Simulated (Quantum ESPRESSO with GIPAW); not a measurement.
# ¹¹⁹Sn powder pattern of SnO₂ at rest

SnO₂ in the hexagonal space group P6₃/mmc. GIPAW with PBEsol, as programmed for Quantum ESPRESSO, gave the shielding tensors, after the atoms had been relaxed in the given cell. The plot shows what the Sn site would give in a powder that doesn't spin, from the shielding tensor alone; couplings to other nuclei are left out, and 0.65 ppm of broadening is added. No reference line is used, so all values count from the isotropic shift.

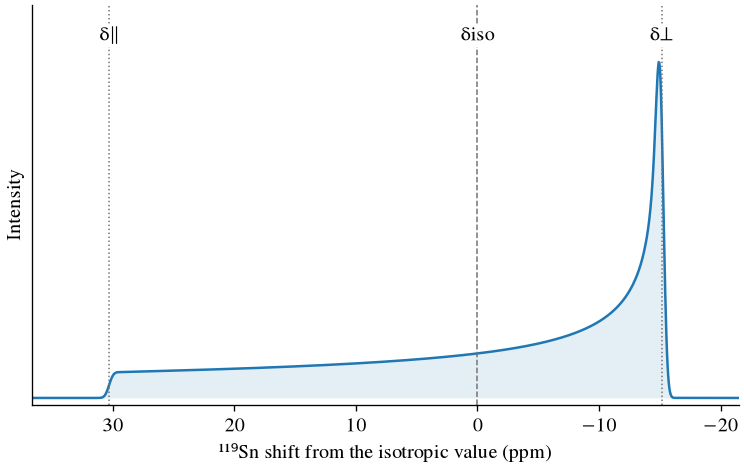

Each Sn atom has six O at 2.11 Å. Two of the three principal shifts coincide, so the pattern has one high edge at δ⊥ = −15.2 ppm, where the field lies across the unique axis, and runs out at δ∥ = 30.3 ppm, where it lies along it. Far more crystallites have the axis across the field than along it, which is why the edge at δ⊥ is the high one. The span is 45.5 ppm. Fast spinning at the magic angle would gather all this into one line at zero, the mean of the three. No spin–orbit coupling is included, which matters for Sn and for light atoms bound to it. This is not the usual form of SnO₂, which has the space group P4₂/mnm.

Unless a measurement is named, the values are calculated.

Wall times in the study that this comes from, which may hold more runs than are used here (PBEsol, SnO2, 6 atoms, k-mesh 12×12×4, cutoff 55 Ry), all on 4 MPI ranks of Arm Neoverse V1, shared host:

| program | run | wall time |
| --- | --- | --- |
| Quantum ESPRESSO's pw.x | SCF | 2.8 min |
| Quantum ESPRESSO's gipaw.x | NMR shieldings | 29 min |

Each time is that of one step. Some steps read the files of earlier runs, which need not all be listed here.

[This study's Quantum ESPRESSO runs used a patched development version (8.0dev).]
